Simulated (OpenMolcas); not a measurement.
# Pr⁴⁺ among point charges: CASSCF and CASPT2 levels and susceptibility

How does a field of 8 point charges split the states of Pr⁴⁺, and what χT follows?

Method: state-averaged CASSCF and CASPT2, spin-orbit coupling by RASSI with atomic mean-field integrals. Code: OpenMolcas 26.06.

## (1) Starting point

```
Species                           : Pr⁴⁺ (praseodymium, Z = 59, 55 electrons)
Basis                             : ANO-RCC-VTZP [8s7p5d3f2g1h], 104 functions
Scalar Hamiltonian                : DKH2, point nucleus
Inactive shells                   : 1s 2s 2p 3s 3p 3d 4s 4p 4d 5s 5p
Active space                      : 1 electron in 7 orbitals (4f)
Some configurations of this space : 4f
Orbitals                          : optimised for the highest spin of each parity, averaged over all roots
```

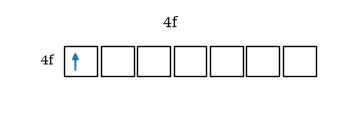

Outer shells as boxes.

The ion sits among 8 point charges of -1.5 e arranged as a cube (Oh), 2.86 Å from the ion.

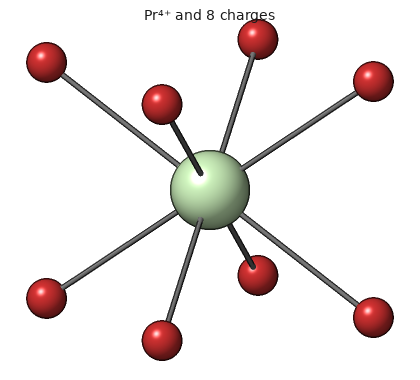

The ion and the point charges (red).

The work runs as a chain of OpenMolcas steps in one folder; each step below is one input file. Labels, J, g values, rates, χT and fits are worked out afterwards by a script from the matrices that RASSI stores. The input lists half of the charges; inversion (Group=XYZ) makes the rest.

## (2) Basis and integrals

Input file a.inp:

```
&GATEWAY
Coord
1

Pr 0.0 0.0 0.0
Basis=ANO-RCC-VTZP
Group=XYZ
NoMove
AngMom=0.0 0.0 0.0
AMFI
XField
4 Angstrom 0
1.651222 1.651222 1.651222 -1.500000
1.651222 1.651222 -1.651222 -1.500000
1.651222 -1.651222 1.651222 -1.500000
1.651222 -1.651222 -1.651222 -1.500000
&SEWARD
```

Launch:

```console
> OMP_NUM_THREADS=1 MOLCAS_MEM=2252 MOLCAS_PROJECT=a pymolcas a.inp > a.log
```

The program printed:

```text
Basis set label: PR.ANO-RCC...8S7P5D3F2G1H.

      Electronic valence basis set:
      ------------------
      Associated Effective Charge  59.000000 au
      Associated Actual Charge     59.000000 au
      Nuclear Model: Point charge

      Shell  nPrim  nBasis  Cartesian Spherical Contaminant
         s      25       8        X
         p      22       7        X
         d      15       5                 X
         f      11       3                 X
         g       4       2                 X
         h       2       1                 X
                  Relativistic Douglas-Kroll-Hess integrals:
                    - DKH order of Hamiltonian: 2
                    - DKH order of Properties : 0
                  Atomic mean-field integrals
```

## (3) CASSCF: doublets of odd parity, 7 roots

Input file a.inp:

```
&RASSCF
FileOrb=start.orb
Symmetry=2
Spin=2
nActEl=1 0 0
Inactive=15 12
Ras2=0 7
CIRoot=7 7 1
SDav=7
CIMx=300
Iter=120 100
PrWF=0.3
OrbListing=Nothing
MaxOrb=0
>>> COPY $Project.JobIph JOB001
```

start.orb holds the contracted functions of the basis, ordered by shell, or the orbitals of the step before.

The program printed:

```text
Wave function specifications:
      -----------------------------

      Number of closed shell electrons          54
      Number of electrons in active shells       1
      Max number of holes in RAS1 space          0
      Max nr of electrons in RAS3 space          0
      Number of inactive orbitals               27
      Number of active orbitals                  7
      Number of secondary orbitals              70
      Spin quantum number                      0.5
      State symmetry                             2
Orbital specifications:
      -----------------------

      Symmetry species                           1   2
                                                ag  au
      Frozen orbitals                            0   0
      Inactive orbitals                         15  12
      Active orbitals                            0   7
      RAS1 orbitals                              0   0
      RAS2 orbitals                              0   7
      RAS3 orbitals                              0   0
      Secondary orbitals                        36  34
      Deleted orbitals                           0   0
      Number of basis functions                 51  53
      Number of CSFs                             7
      Number of root(s) required                 7
      Iter CI   SX   CI       RASSCF       Energy    max ROT     max BLB   max BLB  Level Ln srch  Step   QN
          iter iter root      energy       change     param      element    value   shift minimum  type update
 Nr of preliminary CI iterations:   1
      Total energies have been shifted. Add                -9000.00 au
        1   1   10    0  -235.67896238    0.00E+00  -1.66E-01*  10  23 2 -4.51E-01*  0.00   0.00    SX    NO
        2   1   12    0  -235.97567923   -2.97E-01* -7.21E-02   14  28 1  1.11E-01*  0.16   0.00    SX    NO
        3   1   12    0  -235.99271023   -1.70E-02* -4.14E-02   10  23 2 -2.74E-02*  0.05   0.00    SX    NO
        4   1   11    0  -235.99443465   -1.72E-03* -2.77E-02   14  28 1  1.26E-02*  0.10   0.00    SX    NO
        5   1   11    0  -235.99471965   -2.85E-04*  3.22E-02   12  26 1 -5.17E-03*  0.08   0.58    SX   YES
        6   1   10    0  -235.99473567   -1.60E-05* -4.05E-02   16  22 2 -2.66E-03*  0.08   0.51    SX   YES
        7   1   10    0  -235.99451614    2.20E-04*  3.63E-02   16  22 2  3.30E-03*  0.08   0.43    SX   YES
        8   1    8    0  -235.99481874   -3.03E-04* -1.31E-02   16  22 2 -2.06E-03*  0.08   0.60    QN   YES
        9   1    9    0  -235.99505628   -2.38E-04* -2.22E-03   14  28 1  2.81E-04*  0.08   1.07    QN   YES
       10   1    9    0  -235.99505722   -9.35E-07*  6.59E-04   14  28 1 -2.45E-04*  0.08   0.61    QN   YES
       11   1    7    0  -235.99505805   -8.29E-07*  1.24E-04   16  28 2  1.67E-05   0.08   0.93    QN   YES
       12   1    7    0  -235.99505806   -1.40E-08* -1.78E-05   12  16 2 -7.99E-06   0.08   0.89    QN   YES
       13   1    5    0  -235.99505806   -4.53E-10  -3.36E-06   12  16 2 -4.40E-06   0.08   1.03    QN   YES
      Convergence after 13 iterations
       14   1    5    0  -235.99505806   -9.64E-11  -3.36E-06   12  16 2 -1.85E-06   0.08   1.03    QN   YES
      Natural orbitals and occupation numbers for root  1
      sym 2:  -0.000000   0.000000  -0.000000   0.000000  -0.000000   1.000000  -0.000000
      Natural orbitals and occupation numbers for root  2
      sym 2:   1.000000   0.000000  -0.000000   0.000000   0.000000  -0.000000   0.000000
      Natural orbitals and occupation numbers for root  3
      sym 2:   0.000000   0.000000   0.000000   0.000000   1.000000  -0.000000   0.000000
::    RASSCF root number  1 Total energy:  -9235.99539642
::    RASSCF root number  2 Total energy:  -9235.99539642
::    RASSCF root number  3 Total energy:  -9235.99539642
::    RASSCF root number  4 Total energy:  -9235.99501026
::    RASSCF root number  5 Total energy:  -9235.99501026
::    RASSCF root number  6 Total energy:  -9235.99501026
::    RASSCF root number  7 Total energy:  -9235.99418641
```

## (4) RASSI: spin-orbit coupling between the states

Input file a.inp:

```
&RASSI
NrOfJobIphs=1 7
1 2 3 4 5 6 7
IphNames
JOB001
EJob
SpinOrbit
DIPRint=1.0
SOCoupling=1000.0
Subsets=2
Property=9
'ANGMOM' 1 'ANGMOM' 2 'ANGMOM' 3 'MLTPL  1' 1 'MLTPL  1' 2 'MLTPL  1' 3
'AMFI' 1 'AMFI' 2 'AMFI' 3
SOProperty=3
'ANGMOM' 1 'ANGMOM' 2 'ANGMOM' 3
```

Launch:

```console
> OMP_NUM_THREADS=1 MOLCAS_MEM=2252 MOLCAS_PROJECT=a pymolcas a.inp > a.log
```

The program printed:

```text
SPIN-FREE ENERGIES:
  (Shifted by EMIN (a.u.) =      -9235.9953964159)

 SF State       Relative EMIN(au)   Rel lowest level(eV)    D:o, cm**(-1)      L_eff

     1             0.0000000000        0.0000000000              0.0000         3.0
     2             0.0000000000        0.0000000000              0.0000         3.0
     3             0.0000000000        0.0000000000              0.0000         3.0
     4             0.0003861551        0.0105078162             84.7513         3.0
     5             0.0003861551        0.0105078162             84.7513         3.0
     6             0.0003861551        0.0105078162             84.7513         3.0
     7             0.0012100072        0.0329259743            265.5659         3.0
     Dipole printing threshold changed to   1.00000000E+00
Eigenvalues of complex Hamiltonian:
   -----------------------------------
  (Shifted by EMIN (a.u.) =      -9235.9953964159)

 SO State       Relative EMIN(au)   Rel lowest level(eV)    D:o, cm**(-1)     J-value

     1            -0.0081551409        0.0000000002              0.0000         1.8
     2            -0.0081551409        0.0000000000              0.0000         2.2
     3            -0.0081551409        0.0000000000              0.0000         2.1
     4            -0.0081551409        0.0000000002              0.0000         1.8
     5            -0.0075716176        0.0158784786            128.0686         2.0
     6            -0.0075716176        0.0158784786            128.0686         2.0
     7             0.0062157512        0.3910518971           3154.0463         2.8
     8             0.0062157512        0.3910518971           3154.0463         2.8
     9             0.0064702404        0.3979769011           3209.9002         2.6
    10             0.0064702404        0.3979769009           3209.9002         2.9
    11             0.0064702404        0.3979769011           3209.9002         2.6
    12             0.0064702404        0.3979769009           3209.9002         2.9
    13             0.0070941399        0.4149540707           3346.8303         2.8
    14             0.0070941399        0.4149540707           3346.8303         2.8
Weights of the five most important spin-orbit-free states for each spin-orbit state.

 SO State  Total energy (au)           Spin-free states, spin, and weights
 -------------------------------------------------------------------------------------------------------
    1        -0.008155       3 0.5  0.4233    4 0.5  0.1891    1 0.5  0.1516    5 0.5  0.1205    2 0.5  0.0800
    2        -0.008155       2 0.5  0.3504    1 0.5  0.2912    6 0.5  0.1923    5 0.5  0.1076    4 0.5  0.0452
    3        -0.008155       2 0.5  0.3569    1 0.5  0.2825    6 0.5  0.1927    5 0.5  0.1116    4 0.5  0.0408
    4        -0.008155       3 0.5  0.4211    4 0.5  0.1850    1 0.5  0.1478    5 0.5  0.1204    2 0.5  0.0859
    5        -0.007572       7 0.5  0.4012    6 0.5  0.1996    5 0.5  0.1996    4 0.5  0.1996    2 0.5  0.0000
    6        -0.007572       7 0.5  0.4012    6 0.5  0.1996    5 0.5  0.1996    4 0.5  0.1996    2 0.5  0.0000
    7         0.006216       1 0.5  0.3333    2 0.5  0.3333    3 0.5  0.3333    4 0.5  0.0000    6 0.5  0.0000
    8         0.006216       1 0.5  0.3333    2 0.5  0.3333    3 0.5  0.3333    4 0.5  0.0000    6 0.5  0.0000
    9         0.006470       6 0.5  0.3778    2 0.5  0.1749    5 0.5  0.1735    1 0.5  0.1673    4 0.5  0.1036
   10         0.006470       4 0.5  0.3330    5 0.5  0.2631    3 0.5  0.2271    1 0.5  0.0628    6 0.5  0.0588
   11         0.006470       6 0.5  0.3607    5 0.5  0.1767    1 0.5  0.1707    2 0.5  0.1682    4 0.5  0.1175
   12         0.006470       4 0.5  0.3191    5 0.5  0.2599    3 0.5  0.2239    6 0.5  0.0759    2 0.5  0.0618
```

These steps took 4.1 s in all on 1 thread of Arm Neoverse V1, shared host.

Spin-free states, with their symmetry labels:

```
state  degeneracy  E (cm-1)  free-ion L (%)
  2T1           3         0         F (100)
  2T2           3        85         F (100)
  2A2           1       266         F (100)
```

With spin-orbit coupling:

```
E (cm-1)  Degeneracy  Label  2S+1     J  abs mJ (%)               g
     0.0           4     Γ8     2  2.50    1/2 (50)                
   128.1           2     Γ7     2  2.50    3/2 (83)  1.46 1.46 1.46
    3154           2     Γ6     2  3.50    1/2 (58)  2.67 2.67 2.67
    3210           4     Γ8     2  3.50    3/2 (37)                
    3347           2     Γ7     2  3.50    5/2 (75)  3.46 3.46 3.46
```

Principal g values are given for doublets only; a zero marks a field direction without first-order Zeeman splitting.

Powder χT (cm³ K/mol): 0.50 at 2 K, 0.51 at 5 K, 0.53 at 10 K, 0.56 at 20 K, 0.65 at 50 K, 0.73 at 100 K, 0.77 at 150 K, 0.78 at 200 K, 0.79 at 250 K, 0.80 at 300 K.

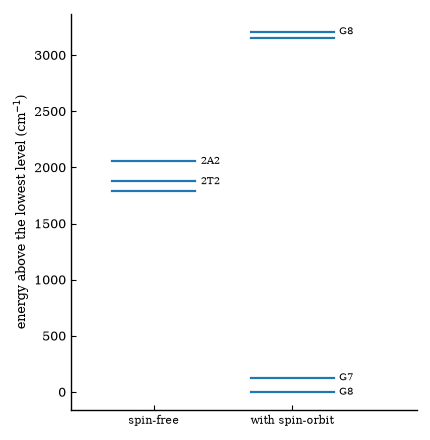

The states in the field without (left) and with (right) spin-orbit coupling.

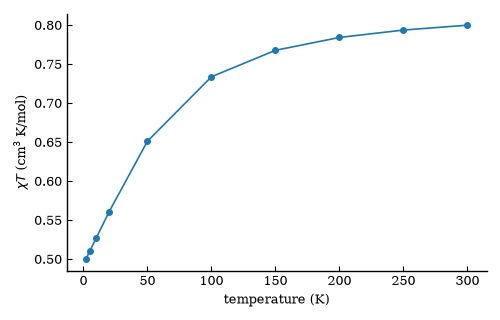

χT against temperature.

Stevens parameters of the J = 5/2 multiplet, 128 cm⁻¹ wide (cm⁻¹): B40 = -3.557e-01, B44 = -1.779e+00.

Orbitals of the lowest block (energies include the constant potential of the surroundings):

```
shell     space  energy (hartree)  mean occupation  ⟨r²⟩ (bohr²)
   1s  inactive        -1548.6717            2.000      0.000755
   2s  inactive         -253.1088            2.000        0.0124
   2p  inactive         -226.5812            6.000       0.00995
   3s  inactive          -56.2053            2.000        0.0840
   3p  inactive          -47.5661            6.000        0.0840
   3d  inactive          -35.2594           10.000        0.0717
   4s  inactive          -11.6891            2.000         0.432
   4p  inactive           -8.7325            6.000         0.485
   4d  inactive           -4.3289           10.000         0.596
   4f      RAS2                              1.000          1.03
   5s  inactive           -1.1545            2.000          2.34
   5p  inactive           -0.2655            6.000          2.94
```

## (5) CASPT2: IPEA 0.25, imaginary shift 0.1 (closed shells correlated: 5s 5p)

Input file a.inp:

```
>>> COPY JOB001 $Project.JobIph
&CASPT2
Multistate=7 1 2 3 4 5 6 7
NoMult
Frozen=14 9
IPEA=0.25
Imaginary=0.1
MaxIter=60
WThr=0.0 0.3 0.05
PrWF=0.5
NoMix
```

Launch:

```console
> OMP_NUM_THREADS=1 MOLCAS_MEM=2252 MOLCAS_PROJECT=a pymolcas a.inp > a.log
```

The program printed:

```text
Orbital specifications:
      -----------------------

      Symmetry species                           1   2
                                                ag  au
      Frozen orbitals                           14   9
      Inactive orbitals                          1   3
      Active orbitals                            0   7
      Secondary orbitals                        36  34
      Deleted orbitals                           0   0
      Number of basis functions                 51  53
Type of calculation                        SS-CASPT2
      Fock operator                              state-specific
      IPEA shift                                 0.25
      Real shift                                 0.00
      Imaginary shift                            0.10
      The input orbitals will be transformed to quasi-canonical
Reference energy:       -9235.9953964159
      E2 (Non-variational):      -0.2096184697
      Shift correction:          -0.0001461892
      E2 (Variational):          -0.2097646589
      Total energy:           -9236.2051610748
      Residual norm:              0.0000007622
      Reference weight:           0.95062
      Contributions to the CASPT2 correlation energy
      Active & Virtual Only:         -0.0000000001
      One Inactive Excited:          -0.0313708766
      Two Inactive Excited:          -0.1782475930
Reference energy:       -9235.9953964159
      E2 (Non-variational):      -0.2095867839
      Shift correction:          -0.0001461194
      E2 (Variational):          -0.2097329032
      Total energy:           -9236.2051293191
      Residual norm:              0.0000007603
      Reference weight:           0.95064
      Contributions to the CASPT2 correlation energy
      Active & Virtual Only:         -0.0000000001
      One Inactive Excited:          -0.0313419861
      Two Inactive Excited:          -0.1782447977
::    CASPT2 Root  1     Total energy:  -9236.20516107
::    CASPT2 Root  2     Total energy:  -9236.20512932
::    CASPT2 Root  3     Total energy:  -9236.20517535
::    CASPT2 Root  4     Total energy:  -9236.20471050
::    CASPT2 Root  5     Total energy:  -9236.20477389
::    CASPT2 Root  6     Total energy:  -9236.20474841
::    CASPT2 Root  7     Total energy:  -9236.20311963
```

Time for this run: 3.5 s (1 thread of Arm Neoverse V1, shared host).

SS-CASPT2: lowest energy less the reference's lowest, -0.2098 hartree; reference weights 0.951.

Spin-free states, with their symmetry labels:

```
state  degeneracy  E (cm-1)  free-ion L (%)
  2T1           3         0         F (100)
  2T2           3        90         F (100)
  2A2           1       447         F (100)
```

With spin-orbit coupling:

```tsv
E (cm-1)	Degeneracy	Label	2S+1	J	abs mJ (%)	g
0	4	Γ8	2	2.50	1/2 (50)	
200	2	Γ7	2	2.50	3/2 (83)	1.49 1.49 1.49
3150	2	Γ6	2	3.50	1/2 (58)	2.67 2.67 2.67
3210	4	Γ8	2	3.50	3/2 (37)	
3460	2	Γ7	2	3.50	5/2 (75)	3.49 3.49 3.49
```

Powder χT (cm³ K/mol): 0.50 at 2 K, 0.50 at 5 K, 0.51 at 10 K, 0.54 at 20 K, 0.60 at 50 K, 0.68 at 100 K, 0.73 at 150 K, 0.76 at 200 K, 0.77 at 250 K, 0.78 at 300 K.

## (6) The methods side by side

A. CASSCF
B. SS-CASPT2, IPEA 0.25, imaginary shift 0.1 (closed shells correlated: 5s 5p)

```
method  ground state  first state of that spin (cm-1)  first gap with spin-orbit (cm-1)  χT at 300 K
     A           2T1                        2T2 84.75                             128.1         0.80
     B           2T1                         2T2 90.2                             199.9         0.78
```

## (7) What came out

```
                                            quantity                                                                        value
                                              method  SS-CASPT2, IPEA 0.25, imaginary shift 0.1 (closed shells correlated: 5s 5p)
                              spin-free ground state                                              2T1, 3-fold in its orbital part
first state of the same spin within the active space                                                             2T2 at 90.2 cm⁻¹
                                        lowest level                                                                    4-fold Γ8
                                          next level                                                                   199.9 cm⁻¹
                                         χT at 300 K                                                               0.78 cm³ K/mol
                           effective moment at 300 K                                                                      2.50 μB
```

Cost by method:

```
                                              method  time of its own steps  time with the reference
                                           A. CASSCF                  4.1 s                    4.1 s
B. SS-CASPT2, IPEA 0.25, imaginary shift 0.1, +5s 5p                  3.5 s                    7.6 s
```

Times are of one thread on a shared host.

The spin-free ground state (2T1) comes to 100 % from free-ion F terms and keeps the highest spin of the shell. CASPT2 does not keep the components of a term degenerate, and the means are used. Point charges carry no covalency, so the field is a model and not that of real ligands.
